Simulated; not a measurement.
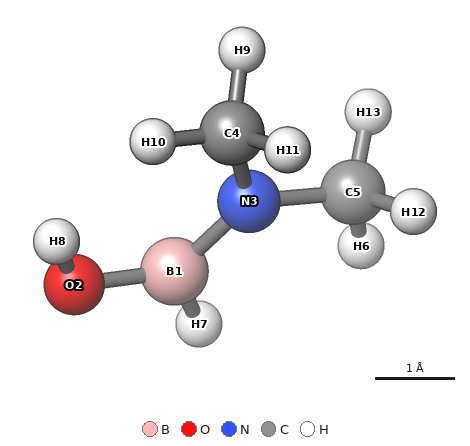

Figure 1. The input geometry (ball-and-stick view, seen at a tilt; atoms are numbered from 1 in the order of the input).

**C₂H₈BNO: single-point calculation**

System: C₂H₈BNO.
Method: RKS B97M-V/def2-TZVPP.

The geometry is the reactant side of a reaction. The reaction was set up to form O2–H6 and B1–C5 and to break B1–O2 and C5–H6 (atoms counted from 1 in the order of the input); sticks are drawn by distance alone. The geometry comes from this level: PBE0-D4/def2-TZVP.

**Input**
```yaml
crystal:
  periodic: [false, false, false]
  atoms:
    - {symbol: B, position_ang: [0.675961, -0.196319, -1.257343]}
    - {symbol: O, position_ang: [1.940721, -0.719274, -1.271366]}
    - {symbol: N, position_ang: [-0.087142, 0.043187, -0.099861]}
    - {symbol: C, position_ang: [0.340186, -0.222687, 1.247991]}
    - {symbol: C, position_ang: [-1.416076, 0.596997, -0.175089]}
    - {symbol: H, position_ang: [-1.682464, 0.776773, -1.215835]}
    - {symbol: H, position_ang: [0.197825, 0.072444, -2.322092]}
    - {symbol: H, position_ang: [2.301027, -0.926401, -0.406637]}
    - {symbol: H, position_ang: [-0.325075, -0.941573, 1.742134]}
    - {symbol: H, position_ang: [1.349101, -0.638280, 1.277243]}
    - {symbol: H, position_ang: [0.345593, 0.693362, 1.851583]}
    - {symbol: H, position_ang: [-1.482416, 1.547510, 0.369386]}
    - {symbol: H, position_ang: [-2.157042, -0.085739, 0.259886]}
basis:
  gaussian: {orbitals: def2-TZVPP}
hamiltonian: {xc: {name: B97M-V}}
```

Hardware: 8 threads of Intel Xeon, 31 GiB of memory available, shared host.

Launch command:
```bash
dft run in.yaml --threads 8 --pin off --events-out ev --progress --plain --max-ram 19148MiB
```

**The program's output**
```
Functional definition: B97M-V
  name "B97M-V"
  cite "Mardirossian & Head-Gordon, J. Chem. Phys. 142, 074111 (2015) doi:10.1063/1.4907719"
  cite "Becke, J. Chem. Phys. 107, 8554 (1997) doi:10.1063/1.475007"
  cite "Vydrov & Van Voorhis, J. Chem. Phys. 133, 244103 (2010) doi:10.1063/1.3521275"
  # Of w^i u^j: cxij and so on, Table III.
  parameter cx00 = 1.000
  parameter cx01 = 1.308
  parameter cx02 = 1.901
  parameter cx10 = 0.416
  parameter cx11 = 3.070
  parameter css00 = 1.000
  parameter css02 = -1.855
  parameter css10 = -5.668
  parameter css32 = -20.497
  parameter css42 = -20.364
  parameter cos00 = 1.000
  parameter cos01 = 1.573
  parameter cos03 = -6.298
  parameter cos10 = 2.535
  parameter cos32 = -6.427
  parameter b = 6.0
  parameter c = 0.01
  gx(w, u) = cx00 + cx01*u + cx02*u^2 + (cx10 + cx11*u)*w
  gss(w, u) = css00 + css02*u^2 + css10*w + (css32*w^3 + css42*w^4)*u^2
  gos(w, u) = cos00 + cos01*u + cos03*u^3 + cos10*w + cos32*w^3*u^2
  exchange = spin_sum(e_x_unif_s*gx(b97_w, b97_u_x))
  correlation = spin_sum(e_c_pw_mod_same_spin*gss(b97_w, b97_u_same))
      + integral(e_c_pw_mod_opposite_spin*gos(b97_w_opposite, b97_u_opposite)) + vv10(b, c)
1307 factors; their error is unknown
mean field evaluation 1: about -6409.9525 eV, gradient 7.6e1 eV
mean field evaluation 2: about -6392.3562 eV, gradient 1.2e2 eV
mean field evaluation 4: about -6421.9381 eV, gradient 7.1e0 eV
mean field evaluation 8: about -6422.0485 eV, gradient 3.4e-1 eV
mean field evaluation 16: about -6422.0203 eV, gradient 2.3e-3 eV
mean field -6422.02030094 eV, -236.0048930578 hartree, gradient 5.1e-5 eV, S^2 0.000000; 0 other end points of the search recorded, 0 dependent functions left out
reference -6422.02036583 eV, -236.0048954426 hartree; 20, 20 occupied and 247, 247 virtual orbitals, 1307 factors
Total energy: -6422.02036583 eV, -236.0048954426 hartree
```

**Key numbers**

| quantity | value |
| --- | --- |
| outcome | converged |
| total energy | −6422.0204 eV |
| SCF solution under orbital rotations | stable |
| wall time | 2.1 s (CPU time 15 s) |
| peak memory | 0.49 GiB |
